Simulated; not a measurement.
# Counting the atoms in a cell of GeSe

GeSe, cubic, space group Fm3̄m (No. 225), a = 5.561 Å. This is the relaxed structure, by PBEsol.

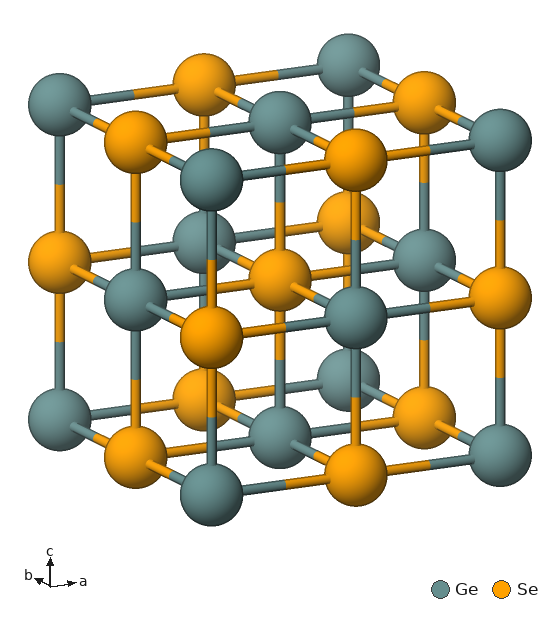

An atom on a face belongs half to this cell, one on an edge a quarter and one at a corner an eighth, since the neighbouring cells share it. That gives:

```
element        place  drawn  share of each  atoms
     Ge  at a corner      8            1/8      1
     Ge    on a face      6            1/2      3
     Se   on an edge     12            1/4      3
     Se       inside      1              1      1
```

So the cell holds 4 Ge and 4 Se, which is four formula units of GeSe.

Its volume is 171.99 Å³ and the atoms in it weigh 606.40 u, so the density is 606.40 × 1.6605 / 171.99 = 5.85 g/cm³.

Whether GeSe takes this structure at room conditions isn't tested here.

Measured cost: 3 s on 4 threads of Intel Xeon 6975P-C (Granite Rapids), shared host (cell relaxation, PBEsol, GeSe, 2 atoms, k-mesh 12×12×12, cutoff 420 eV).
